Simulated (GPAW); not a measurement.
**A GW chain in GPAW: PbSe (Clausthalite)**

How does a plane-wave GW calculation on PbSe (Clausthalite) run from the first input to the gap?

Calculated with GPAW 26.7.0; PBE and many-body steps on it, plane waves.

**1. The structure**

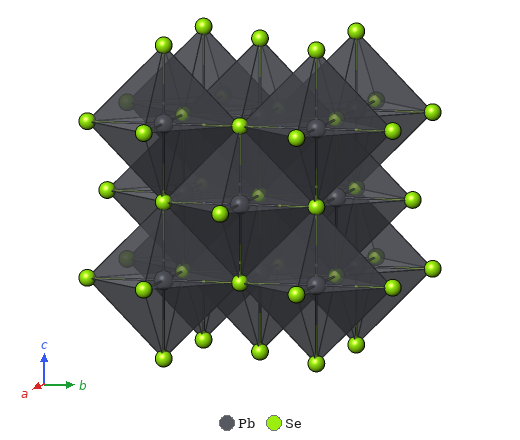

The starting structure, seen slightly off an axis (lead dark grey, selenium green). This picture shows the conventional cell, with its axes. Some periodic images of atoms are drawn too.

The cell and positions come from the Crystallography Open Database and are kept as given unless a step says otherwise. Spin-orbit coupling is left out unless a step names it.

**2. Ground state**

This step: GPAW 26.7.0; DFT, PBE, plane waves, PAW.

The ground-state density comes first.

run.py

```python
import json
import numpy as np
from gpaw.mpi import world
from ase import Atoms
from gpaw import GPAW, PW, FermiDirac

atoms = Atoms(['Pb', 'Se'],
    cell=[[0.0000000000, 3.0606500000, 3.0606500000],
      [3.0606500000, 0.0000000000, 3.0606500000],
      [3.0606500000, 3.0606500000, 0.0000000000]],
    scaled_positions=[[0.0000000000, 0.0000000000, 0.0000000000],
      [0.5000000000, 0.5000000000, 0.5000000000]],
    pbc=(True, True, True))
calc = GPAW(mode=PW(450),
    xc='PBE',
    kpts={'size': (6, 6, 6), 'gamma': True},
    occupations=FermiDirac(0.001),
    nbands=-7,
    convergence={'density': 1e-6, 'bands': -3},
    maxiter=100,
    txt='gs.txt')
atoms.calc = calc
res = {'energy': atoms.get_potential_energy()}
kpts = calc.get_ibz_k_points()
res['kpts'] = kpts
res['eigenvalues'] = [calc.get_eigenvalues(kpt=k) for k in range(len(kpts))]
res['n_electrons'] = calc.get_number_of_electrons()
calc.write('gs.gpw')

if world.rank == 0:
    with open('result.json', 'w') as f:
        json.dump(res, f, default=lambda x: x.tolist())
```

Started as:

```
$ mpirun -n 4 gpaw python run.py
```

Numbers of over 12 decimals in the logs are rounded to 6 here.

Log:

```text
__  _  _
 | _ |_)|_||  |
 |__||  | ||/\| - 26.7.0

Input parameters:
  mode=PW(ecut=450.000000),
  convergence={'density': 1e-06, 'bands': -3},
  kpts=MonkhorstPack(size=(6, 6, 6), gamma=True),
  maxiter=100,
  nbands=-7,
  occupations=Occupations(name='fermi-dirac', width=0.001, fixmagmom=False),
  xc=XC(name='PBE')
  [... matrices ...]
Diagonalizing LCAO Hamiltonian
Converting LCAO to pw mode

                Se

       Pb

Atoms  # Å, Bohr magnetons
|   | symbol |        x |        y |        z |    initial magnetic moments |
| 0 |     Pb | 0.000000 | 0.000000 | 0.000000 | ( 0.0000,  0.0000,  0.0000) |
| 1 |     Se | 3.060650 | 3.060650 | 3.060650 | ( 0.0000,  0.0000,  0.0000) |

Unit cell  # Å
| periodic |        x |        y |        z |  lengths |    angles |
|      yes | 0.000000 | 3.060650 | 3.060650 | 4.328413 | 60.000000 |
|      yes | 3.060650 | 0.000000 | 3.060650 | 4.328413 | 60.000000 |
|      yes | 3.060650 | 3.060650 | 0.000000 | 4.328413 | 60.000000 |

Number of symmetries: 48
Symmetry operations  # r_c * U_cc + t_c -> r_c
|    | kind |            matrix            |
|  0 |  σ   |  1, 0, 0,  1, 0,-1,  1,-1, 0 |
|  1 |  C2  |  1, 0, 0,  1,-1, 0,  1, 0,-1 |
|  2 |  E   |  1, 0, 0,  0, 1, 0,  0, 0, 1 |
|  3 |  σ   |  1, 0, 0,  0, 0, 1,  0, 1, 0 |
|  4 |  C4  |  1, 0,-1,  1, 0, 0,  1,-1, 0 |
|  5 |  S6  |  1, 0,-1,  1,-1, 0,  1, 0, 0 |
|  6 |  σ   |  1, 0,-1,  0, 1,-1,  0, 0,-1 |
|  7 |  C3  |  1, 0,-1,  0, 0,-1,  0, 1,-1 |
|  8 |  S6  |  1,-1, 0,  1, 0, 0,  1, 0,-1 |
|  9 |  C4  |  1,-1, 0,  1, 0,-1,  1, 0, 0 |
| 10 |  C3  |  1,-1, 0,  0,-1, 1,  0,-1, 0 |
| 11 |  σ   |  1,-1, 0,  0,-1, 0,  0,-1, 1 |
| 12 |  σ   |  0, 1, 0,  1, 0, 0,  0, 0, 1 |
| 13 |  C4  |  0, 1, 0,  0, 1,-1, -1, 1, 0 |
| 14 |  C3  |  0, 1, 0,  0, 0, 1,  1, 0, 0 |
| 15 |  S6  |  0, 1, 0, -1, 1, 0,  0, 1,-1 |
| 16 |  C2  |  0, 1,-1,  1, 0,-1,  0, 0,-1 |
| 17 |  σ   |  0, 1,-1,  0, 1, 0, -1, 1, 0 |
| 18 |  S4  |  0, 1,-1,  0, 0,-1,  1, 0,-1 |
| 19 |  C4  |  0, 1,-1, -1, 1, 0,  0, 1, 0 |
| 20 |  C3  |  0, 0, 1,  1, 0, 0,  0, 1, 0 |
| 21 |  σ   |  0, 0, 1,  0, 1, 0,  1, 0, 0 |
| 22 |  S6  |  0, 0, 1,  0,-1, 1, -1, 0, 1 |
| 23 |  C4  |  0, 0, 1, -1, 0, 1,  0,-1, 1 |
| 24 |  S4  |  0, 0,-1,  1, 0,-1,  0, 1,-1 |
| 25 |  C3  |  0, 0,-1,  0, 1,-1,  1, 0,-1 |
| 26 |  C2  |  0, 0,-1,  0,-1, 0, -1, 0, 0 |
| 27 |  S6  |  0, 0,-1, -1, 0, 0,  0,-1, 0 |
| 28 |  S4  |  0,-1, 1,  1,-1, 0,  0,-1, 0 |
| 29 |  C4  |  0,-1, 1,  0, 0, 1, -1, 0, 1 |
| 30 |  C2  |  0,-1, 1,  0,-1, 0,  1,-1, 0 |
| 31 |  σ   |  0,-1, 1, -1, 0, 1,  0, 0, 1 |
| 32 |  C3  |  0,-1, 0,  1,-1, 0,  0,-1, 1 |
| 33 |  S6  |  0,-1, 0,  0, 0,-1, -1, 0, 0 |
| 34 |  S4  |  0,-1, 0,  0,-1, 1,  1,-1, 0 |
| 35 |  C2  |  0,-1, 0, -1, 0, 0,  0, 0,-1 |
| 36 |  C2  | -1, 1, 0,  0, 1, 0,  0, 1,-1 |
| 37 |  S6  | -1, 1, 0,  0, 1,-1,  0, 1, 0 |
| 38 |  S4  | -1, 1, 0, -1, 0, 1, -1, 0, 0 |
| 39 |  C3  | -1, 1, 0, -1, 0, 0, -1, 0, 1 |
| 40 |  S6  | -1, 0, 1,  0, 0, 1,  0,-1, 1 |
| 41 |  C2  | -1, 0, 1,  0,-1, 1,  0, 0, 1 |
| 42 |  C3  | -1, 0, 1, -1, 1, 0, -1, 0, 0 |
| 43 |  S4  | -1, 0, 1, -1, 0, 0, -1, 1, 0 |
| 44 |  C2  | -1, 0, 0,  0, 0,-1,  0,-1, 0 |
| 45 |  i   | -1, 0, 0,  0,-1, 0,  0, 0,-1 |
| 46 |  σ   | -1, 0, 0, -1, 1, 0, -1, 0, 1 |
| 47 |  C2  | -1, 0, 0, -1, 0, 1, -1, 1, 0 |

BZ-sampling:
  Number of BZ points: 216
  Number of IBZ points: 16

  Monkhorst-Pack size: [6, 6, 6]
  Monkhorst-Pack shift: [0.083333, 0.083333, 0.083333]

K-points  # in reciprocal-cell coordinates
|     |                                coordinates |     weight |
|   0 | (  0.00000000,   0.00000000,   0.00000000) | 0.00462963 |
|   1 | (  0.16666667,   0.16666667,   0.00000000) | 0.02777778 |
|   2 | (  0.16666667,   0.16666667,   0.16666667) | 0.03703704 |
|   3 | (  0.33333333,   0.16666667,   0.16666667) | 0.05555556 |
|   4 | (  0.33333333,   0.33333333,  -0.33333333) | 0.05555556 |
|   5 | (  0.33333333,   0.33333333,   0.00000000) | 0.02777778 |
|   6 | (  0.33333333,   0.33333333,   0.16666667) | 0.11111111 |
|   7 | (  0.33333333,   0.33333333,   0.33333333) | 0.03703704 |
|   8 | (  0.50000000,   0.33333333,  -0.33333333) | 0.11111111 |
|   9 | (  0.50000000,   0.33333333,  -0.16666667) | 0.05555556 |
| ... |                                            |            |
|  15 | (  0.50000000,   0.50000000,   0.50000000) | 0.01851852 |

Plane wave coefficients: 1260
Cutoff: 450.000000 eV

Spin-components: 1 (collinear spins)
Bands:           17
Projectors:      11
Spin-degeneracy: 2
Datatype:        complex128

  Storage: CPU
  Wave functions: 5_409_536 bytes (1_352_384 per core)
  Projectors: 7_000_576 bytes (1_750_144 per core)
  [... matrices ...]
Parallelization:
  kpt:    4
  domain: 1
  band:   1

Density:
  Valence electrons: 20.0
  Components: 1
  Grid points: [24 24 24]
  Charge: 0.0  # |e|

Potential:
  Grid points: [24 24 24]

species:
  Pb:
    name:    Lead
    Z:       82.0
    valence: 14
    core:    68
    charge:  0.0  # [|e|]
    compensation charges:
      type: gauss
      rc: 0.38  # [Å]
      lmax: 2
    cutoffs:
      filter: 2.36  # [Å]
      core: 2.43  # [Å]
    projectors
    | kind |    occ | energy [eV] | rcut [Å] |
    |   6s |  2.000 |     -11.969 |    1.259 |
    |   6p |  2.000 |      -3.506 |    1.275 |
    |   5d | 10.000 |     -21.211 |    1.217 |
    |    s |        |      15.243 |    1.259 |
    |    p |        |      23.705 |    1.275 |
    |    d |        |       6.001 |    1.217 |

    Using partial waves for Pb as LCAO basis

  Se:
    name:    Selenium
    Z:       34.0
    valence: 6
    core:    28
    charge:  0.0  # [|e|]
    compensation charges:
      type: gauss
      rc: 0.27  # [Å]
      lmax: 2
    cutoffs:
      filter: 1.77  # [Å]
      core: 2.67  # [Å]
    projectors
    | kind |    occ | energy [eV] | rcut [Å] |
    |   4s |  2.000 |     -17.277 |    0.847 |
    |   4p |  4.000 |      -6.512 |    1.005 |
    |    s |        |       9.935 |    0.847 |
    |    p |        |      20.699 |    1.005 |
    |    d |        |       0.000 |    0.847 |

    Using partial waves for Se as LCAO basis

Reference energy: -633377.995495  # eV

eigensolver:
  PPCG
  Converge bands: -3
  niter=2

density mixing:
  MSR1-Mixer
  Pratt-step length: 0.05
  Maximum mixing coefficient: 0.75
  Old densities: 10
  SVD Regularization: 0.005
  Good broyden scale: 1.0
  Trust region scale: 1.0
  Backstep threshold: 4.0
  History deletion threshold: 6.0
  Fourier metric: weight=20.0, sigma=0.015

occupation numbers:
  Fermi-Dirac:
    width: 0.0010  # eV

poisson solver:
  ecut: 3600.000000  # eV

xc functional:
  name: PBE with 2 nearest neighbor stencil

Initialization done in: 1.667 s

convergence criteria:
- Maximum integral of absolute [dens]ity change: 1e-06 electrons / valence electron
- Maximum [total energy] change in last 3 cyles: 0.0005 eV / valence electron
- Maximum integral of absolute [eigenst]ate change: 4e-08 eV^2 / valence electron
maximum number of iterations: 100

SCF iterations
|iter     |     time |      energy | eigst |  dens |
|iter:   1|  |   -8.625884 | +1.62 |       |
|iter:   2|  |   -8.566896 | +0.05 | -1.23 |
|iter:   3|  |   -8.373839 | -1.28 | -1.28 |
|iter:   4|  |   -8.375352 | -3.41 | -1.89 |
|iter:   5|  |   -8.376040c| -4.18 | -2.29 |
|iter:   6|  |   -8.376064c| -5.50 | -3.23 |
|iter:   7|  |   -8.376066c| -6.68 | -3.77 |
|iter:   8|  |   -8.376067c| -7.59c| -4.46 |
|iter:   9|  |   -8.376067c| -7.76c| -5.22 |
|iter:  10|  |   -8.376067c| -8.61c| -5.72 |
|iter:  11|  |   -8.376067c| -8.92c| -6.53c|

Converged in 11 steps
SCF loop duration: 1.455 s (0.132 s/step)
Energy contributions relative to reference atoms: (reference = -633377.995495)
  [... matrices ...]
Energy contributions:
  Kinetic:          20.196200
  Coulomb:         -20.298812
  Zero:             -0.060115
  External:          0.000000
  Xc:               -8.213340
  Entropy:          -0.000000
  Spinorbit:         0.000000
  ----------------------------
  Free energy:      -8.376067
  Extrapolated:     -8.376067

dipole moment: (-25.874914, -25.874914, -25.874914)  # |e|*Ang

Fermi level: 6.297
Eigenvalues  # (at kpt = [0.000, 0.000, 0.000])
| band index |      eig [eV] | occ [0-2] |
|          0 |       -10.720 |     2.000 |
|        ... |               |           |
|          2 |       -10.718 |     2.000 |
|          3 |       -10.718 |     2.000 |
|          4 |       -10.718 |     2.000 |
|          5 |        -7.477 |     2.000 |
|          6 |        -0.128 |     2.000 |
|          7 |         4.214 |     2.000 |
|          8 |         4.214 |     2.000 |
|          9 |         4.214 |     2.000 |
|         10 |        10.793 |     0.000 |
|         11 |        10.793 |     0.000 |
|         12 |        10.793 |     0.000 |
|         13 |        12.630 |     0.000 |
|         14 |        12.630 |     0.000 |
|         15 |        12.630 |     0.000 |
|         16 |        14.345 |     0.000 |

Gap: 0.245 eV
Transition (v -> c):
  (s=0, k=15, n=9, [0.50, 0.50, 0.50]) -> (s=0, k=15, n=10, [0.50, 0.50, 0.50])
No difference between direct/indirect transitions
# Writing to gs.gpw (mode='')
  [... matrices ...]
```

The job ended after 4.8 s (4 MPI ranks of AMD EPYC 9R14 (Zen 4), shared host; peak memory 0.66 GiB).

This step gave:

| Quantity | Value |
| --- | --- |
| total energy | -8.376 eV |
| gap | 0.2446 eV |
| k of the valence top | 0.5, 0.5, 0.5 |
| k of the conduction bottom | 0.5, 0.5, 0.5 |
| least direct gap | 0.2446 eV |

The gap is direct, at (0.500, 0.500, 0.500).

**3. Empty states on the mesh, 4×4×4 mesh, 249 bands**

The sums over transitions need many empty states on a uniform mesh; this step solves for them.

run.py

```python
import json
import numpy as np
from gpaw.mpi import world
from gpaw import GPAW

calc = GPAW('gs.gpw').fixed_density(kpts={'size': (4, 4, 4), 'gamma': True},
    parallel={'domain': 1, 'band': 1},
    txt='nscf.txt')
calc.diagonalize_full_hamiltonian(nbands=249)
calc.write('full.gpw', mode='all')
res = {}
kpts = calc.get_ibz_k_points()
res['kpts'] = kpts
res['eigenvalues'] = [calc.get_eigenvalues(kpt=k) for k in range(len(kpts))]
res['n_electrons'] = calc.get_number_of_electrons()

if world.rank == 0:
    with open('result.json', 'w') as f:
        json.dump(res, f, default=lambda x: x.tolist())
```

Started as:

```
$ mpirun -n 4 gpaw python run.py
```

Log:

```text
Diagonalizing LCAO Hamiltonian
Converting LCAO to pw mode
convergence criteria:
- Maximum integral of absolute [eigenst]ate change: 4e-08 eV^2 / valence electron
maximum number of iterations: 100

SCF iterations
|iter     |     time |      energy | eigst |  dens |
|iter:   1|  |             | +1.50 |       |
|iter:   2|  |             | +0.72 |       |
|iter:   3|  |             | -0.94 |       |
[...]
|iter:   7|  |             | -5.56 |       |
|iter:   8|  |             | -6.65 |       |
|iter:   9|  |             | -7.45c|       |
SCF steps: 9
  __  _  _
 | _ |_)|_||  |
 |__||  | ||/\| - 26.7.0

Input parameters:
  mode=PW(ecut=450.000000),
  convergence={'density': 1e-06, 'bands': -3},
  gpts=array([24, 24, 24]),
  kpts=MonkhorstPack(size=(4, 4, 4), gamma=True),
  maxiter=100,
  nbands=17,
  occupations=Occupations(name='fermi-dirac', width=0.001, fixmagmom=False),
  parallel={'domain': 1, 'band': 1},
  xc=XC(name='PBE')
Matrix size: 1243x1243
# Writing to full.gpw (mode='all')
  [... matrices ...]

timing:  # [seconds]
  Total: 2.176  # ━━━━━━━━━━━━━━━━━━━━━━━━━━━━━━━━━━━━━━━━━━━━━━━━━━━━━━━━━━━
```

Elapsed: 6.1 s, on 4 MPI ranks; peak memory 0.77 GiB.

Numbers from this step:

| Item | Value |
| --- | --- |
| gap | 0.2446 eV |
| k of the valence top | 0.5, 0.5, 0.5 |
| k of the conduction bottom | 0.5, 0.5, 0.5 |
| least direct gap | 0.2446 eV |
| k points computed | 8 |
| lowest point of the top converged band, above the valence top | 134.6939 eV |

On this mesh the gap is 0.245 eV.

**4. Screening and self-energy, 4×4×4 mesh, 239 bands, screening to 150 eV**

G0W0 replaces the xc potential by the self-energy, built once from these orbitals. Only a window of levels is corrected, while the sums run over the empty bands that the input names.

This step: G0W0 on PBE, plane waves, PAW.

run.py

```python
import json
import numpy as np
from gpaw.mpi import world
from gpaw.response.g0w0 import G0W0

gw = G0W0('full.gpw',
    filename='gw',
    kpts=[0, 7],
    bands=(8, 12),
    ecut=150,
    nbands=239,
    integrate_gamma='WS',
    ppa=True)
gw.calculate()
res = {mode: {k: v for k, v in r.items() if k != 'sigma_eskwn'}
       for mode, r in gw.all_results.items()}

if world.rank == 0:
    with open('result.json', 'w') as f:
        json.dump(res, f, default=lambda x: x.tolist())
```

Started as:

```
$ mpirun -n 4 gpaw python run.py
```

Log:

```text
Using integrator: PointIntegrator
FrequencyGridDescriptor(from 0.000+0.000j to 0.000+27.211j eV, 2 points)
Nonperiodic BCs:  [False False False]
Using integrator: PointIntegrator
FrequencyGridDescriptor(from 0.000+0.000j to 0.000+27.211j eV, 2 points)
Nonperiodic BCs:  [False False False]
  ___  _ _ _
 |   || | | |
 | | || | | |
 |__ ||_____|
 |___|

BZ k-points: Symmetries present (total): 48

  [... matrices ...]
64 k-points: 4 x 4 x 4 Monkhorst-Pack grid + [1/8,1/8,1/8]
8 k-points in the irreducible part of the Brillouin zone
       k-points in crystal coordinates                weights
   0:     0.00000000    0.00000000    0.00000000          1/64
   1:     0.25000000    0.25000000    0.00000000          6/64
   2:     0.25000000    0.25000000    0.25000000          8/64
   3:     0.50000000    0.25000000   -0.25000000          6/64
   4:     0.50000000    0.25000000    0.25000000         12/64
   5:     0.50000000    0.50000000    0.00000000          3/64
   6:     0.50000000    0.50000000    0.25000000         24/64
   7:     0.50000000    0.50000000    0.50000000          4/64

Distributing spins, k-points and bands (1 x 2 x 4) over 4 processes
Number of blocks: 1

Quasi particle states:
k-points (IBZ indices): [0, 7]
Band range: (8, 12)
  [... matrices ...]
Computational parameters:
Plane wave cut-off: 150 eV
Number of bands: 239
Coulomb cutoff: None
Broadening: 0.1 eV

fxc modes: GW
Kernel: RPA
Using Godby-Needs plasmon-pole approximation:
  Fitting energy: i*E0, E0 = 1.000 Hartree
Summing all q:

Calculating screened Coulomb potential
No Coulomb truncation
FrequencyGridDescriptor(from 0.000+0.000j to 0.000+27.211j eV, 2 points)
Removing empty qpoint cache files...

Calculating chi0 body with:
    Ground state adapter containing:
    Number of spins: 1
    Number of kpoints: 64
    Number of irreducible kpoints: 8
    Number of completely occupied states: 10
    Number of partially occupied states: 10
    Occupied states memory: 2.109375 M / cpu

    Linear response parametrization:
    q_c: [0.0, 0.0, 0.0]
    Number of frequency points: 2
    Planewave cutoff: 150.0
    Number of bands: 239
    Number of planewaves: 259
    Broadening (eta): 1e-06
    comm.size: 4
    kncomm.size: 4
    blockcomm.size: 1

    Memory estimate of potentially large arrays:
        chi0_wGG: 2.047150 M / cpu
Integrating chi0 body.

Symmetries of q_c:
    Direct symmetries (Uq -> q): 48
    Indirect symmetries (TUq -> q): 0
In total 48 allowed symmetries.

  [... matrices ...]
8 groups of equivalent kpoints. 87.5% reduction.

Integral kind: response function
Integrating chi0 head and wings.

Symmetries of q_c:
    Direct symmetries (Uq -> q): 48
    Indirect symmetries (TUq -> q): 0
In total 48 allowed symmetries.

  [... matrices ...]
8 groups of equivalent kpoints. 87.5% reduction.

Integral kind: response function wings

Calculating chi0 body with:
    Ground state adapter containing:
    Number of spins: 1
    Number of kpoints: 64
    Number of irreducible kpoints: 8
    Number of completely occupied states: 10
    Number of partially occupied states: 10
    Occupied states memory: 2.109375 M / cpu

    Linear response parametrization:
[... the further q-points ...]

Results:
f:      Occupation numbers
eps:     KS-eigenvalues [eV]
vxc:     KS vxc [eV]
exx:     Exact exchange [eV]
sigma:   Self-energies [eV]
dsigma:  Self-energy derivatives
Z:       Renormalization factors
qp:      QP-energies [eV]

k-point 0 (0): (0.000, 0.000, 0.000)                GW
band       f     eps     vxc     exx   sigma  dsigma       Z      qp
                                                                   GW
   8   1.000   4.214 -14.165 -16.750   1.944  -0.301   0.768   3.721
   9   1.000   4.214 -14.165 -16.750   1.944  -0.301   0.768   3.721
  10   0.000  10.793 -13.474  -8.567  -4.800  -0.284   0.779  10.876
  11   0.000  10.793 -13.474  -8.567  -4.800  -0.284   0.779  10.876

k-point 1 (7): (0.500, 0.500, 0.500)                GW
band       f     eps     vxc     exx   sigma  dsigma       Z      qp
                                                                   GW
   8   1.000   4.628 -14.794 -17.183   1.757  -0.296   0.771   4.140
   9   1.000   6.140 -15.903 -16.812   0.557  -0.271   0.787   5.863
  10   0.000   6.385 -11.271  -8.143  -3.351  -0.247   0.802   6.206
  11   0.000   7.779 -11.907  -8.446  -3.598  -0.249   0.800   7.669
```

The job ended after 74 s (4 MPI ranks; peak memory 1.4 GiB; 4.9 min of CPU time).

This step gave:

* G0W0 gap on the points computed: 0.3433 eV
* least direct G0W0 gap on the computed points: 0.3433 eV
* Z at the valence top: 0.7866
* Z at the conduction bottom: 0.8021
* starting gap on the mesh: 0.2446 eV
* k of the valence top: 0.5, 0.5, 0.5
* k of the conduction bottom: 0.5, 0.5, 0.5

The gap on the mesh goes from 0.24 eV to 0.34 eV, a correction of +0.10 eV.

Limits: finite bands, cutoff and mesh; model gap, bands may invert with spin-orbit coupling; no spin-orbit coupling; coarse k mesh. v1 is the top filled band, c1 the lowest empty one. The levels before and after the correction (eV, zero at the valence-band top of each column):

|  | conduction bottom | valence top |
| --- | --- | --- |
| Kohn-Sham | 0.24 | 0.00 |
| G0W0 | 0.34 | 0.00 |

|  | level | energy (eV) |
| --- | --- | --- |
| Kohn-Sham | (0.5 0.5 0.5) v2 | -1.513 |
| Kohn-Sham | (0.5 0.5 0.5) v1 | 0.000 |
| Kohn-Sham | (0.5 0.5 0.5) c1 | 0.245 |
| Kohn-Sham | (0.5 0.5 0.5) c2 | 1.638 |
| G0W0 | (0.5 0.5 0.5) v2 | -1.722 |
| G0W0 | (0.5 0.5 0.5) v1 | 0.000 |
| G0W0 | (0.5 0.5 0.5) c1 | 0.343 |
| G0W0 | (0.5 0.5 0.5) c2 | 1.806 |

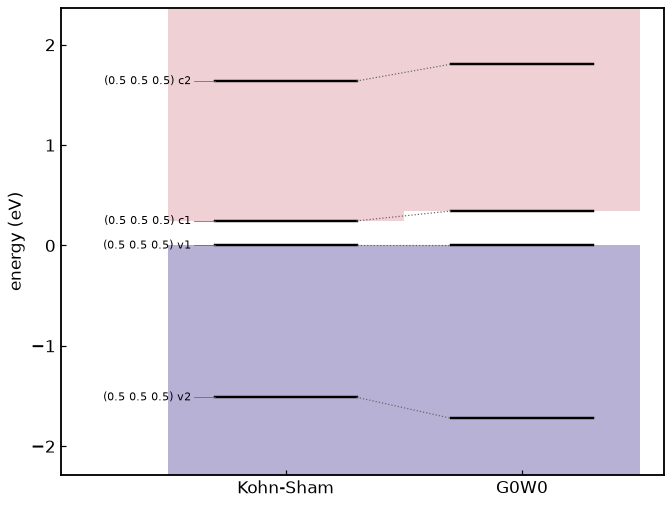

Levels before and after the correction. Shaded: valence and conduction bands.

**5. Where the time went**

Times are wall times on 4 MPI ranks of AMD EPYC 9R14 (Zen 4), shared host, good to a factor of about two.

| step | time | share | memory (GiB) |
| --- | --- | --- | --- |
| ground state | 4.8 s | 6 % | 0.66 |
| empty states on the mesh | 6.1 s | 7 % | 0.77 |
| screening and self-energy | 74 s | 87 % | 1.4 |

**6. Summary of results**

```yaml
pbe_gap: 0.24 eV, direct
g0w0_gap_on_the_mesh: 0.34 eV
gw_settings: 4×4×4 mesh, 239 bands, screening to 150 eV, Godby-Needs plasmon pole
known_limits: not at the basis limit; model gap, bands may invert with spin-orbit coupling; no spin-orbit coupling; coarse k mesh
```

G0W0 moves the gap on the mesh from 0.24 eV to 0.34 eV (+0.10 eV), with Z of 0.79 and 0.80 at the edges. Only 2 of the mesh's irreducible points were corrected, so a valley elsewhere could overtake. The dearest step here is «screening and self-energy». Bands and cutoff are finite, so the gap is not at the basis limit. The miss can reach some tenths of an eV and take either sign; the mesh is an error of its own. These stock PAW sets were not made for GW; the filled d or f shell of Se lies in the frozen core, which bears on start and correction. In the G0W0 run levels were corrected at 2 k points alone, so a gap called «on the mesh» is the least over those, and an edge elsewhere would be missed. The 4×4×4 mesh is coarse for this cell, which bears on the long-range parts of exchange and screening. Where an edge is built on 6p states of lead, bismuth or thallium, scalar-relativistic gaps usually stand too wide, by a few tenths to over one eV. With atoms this heavy and so narrow a gap, spin-orbit coupling can invert the bands. These scalar-relativistic gaps are then model values, not to be set against experiment, and a spin-orbit change taken from DFT can't simply be added.

[Paths, hosts, dates, memory and timing lines, banners, echoed tables and standing remarks are left out of the program output.]

[Logs are printed without paths, hosts, clocks, repeated set-up lines and the standing remarks that a program may print on its own settings, such as how far it seeks lower states.]

[Runs of the session that timed out or met a known fault of the program may be left out.]

[Hosts, paths, dates, database ids (printed as entryN), source tags and the programs' standing remarks are cut or masked in the printed files.]
